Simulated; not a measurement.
# Ru (P6_3/mmc, 2 atoms in the cell): optical mode 1 E2g against strain, fitted and tested on a withheld row

System: Ru (P6_3/mmc, 2 atoms in the cell), 2 Ru in the cell. From the study “Ru (P6_3/mmc, 2 atoms in the cell) under uniaxial strain along c”.

Method: DFT PBEsol, scalar-relativistic, plane waves, PAW; PAW set soft_1. Settings shared by all rows: cutoff 420 eV. These are harmonic frequencies at zero temperature: anharmonic shifts, linewidths and thermal expansion are left out. The PAW files were made for PBE; the program adapts parts of them to the functional of the run, but their partial waves stay those of PBE, an approximation that was not tested in this session. Only the zone centre was solved, so an instability at another wavevector cannot show here.

Optical modes are counted from below at rest and tracked from member to member by their patterns, and modes that stay within 0.3 cm⁻¹ of each other stand once; labels, where given, are those at rest; the edges not held and the atoms are relaxed in each cell; all runs use 18×18×12 k points and Methfessel-Paxton smearing of 0.2 eV.

Results; the value marked ? is withheld:

| strain (%) | optical mode 1 E2g (cm⁻¹) |
| --- | --- |
| -4 | 225.72 |
| -3 | 221.20 |
| -2 | 216.74 |
| -1 | 212.20 |
| 0 | 207.52 |
| 1 | 202.76 |
| 2 | 197.94 |
| 3 | 193.09 |
| 4 | ? |

Q: Fit the rows given and predict the optical mode 1 E2g at strain = 4 %.

**Law.** A mode that keeps its pattern shifts smoothly with strain, linearly at first; a cubic holds the slope and its change. In symbols, ω = c0 + c1 x + c2 x² + c3 x³, x in %, with optical mode 1 E2g in cm⁻¹.

**Fit.** Least squares on 8 rows gives c0 = 207.506, c1 = -4.6916, c2 = -0.038236 and c3 = -5.3030e-4.

| strain (%) | computed | fit | computed − fit |
| --- | --- | --- | --- |
| -4 | 225.72 | 225.695 | 0.025 |
| -3 | 221.20 | 221.251 | -0.051 |
| -2 | 216.74 | 216.740 | 0.000 |
| -1 | 212.20 | 212.160 | 0.040 |
| 0 | 207.52 | 207.506 | 0.014 |
| 1 | 202.76 | 202.776 | -0.016 |
| 2 | 197.94 | 197.966 | -0.026 |
| 3 | 193.09 | 193.073 | 0.017 |

At zero strain the mode shifts by -4.69 cm⁻¹, or -2.26 %, for each percent of strain.

**Prediction.** At strain = 4 % the law predicts 188.094 cm⁻¹. The computed value is 188.29 cm⁻¹, 0.196 above the prediction (0.1 % of it). The row lies beyond the fitted rows, so this is an extrapolation. The miss is 7 times the rms residual of the fit, 0.028.

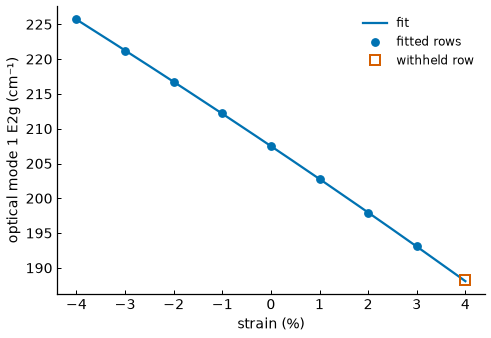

The rows, the fitted law and the withheld row.

Wall times in the study that this comes from, which may hold more runs than are used here (PBEsol, Ru, 2 atoms, cutoff 420 eV), all on 4 threads of Intel Xeon at 2.50GHz (Skylake/Cascade Lake), shared host:

| run | k-mesh | runs | wall time |
| --- | --- | --- | --- |
| cell relaxation | 18×18×10 | 1 | 25 s |
| cell relaxation | 18×18×12 | 9 | 21 to 73 s each |
| DFPT phonons | 18×18×12 | 9 | 55 to 87 s each |

[Hosts, paths, dates, database ids (printed as entryN), source tags and the programs' standing remarks are cut or masked in the printed files.]
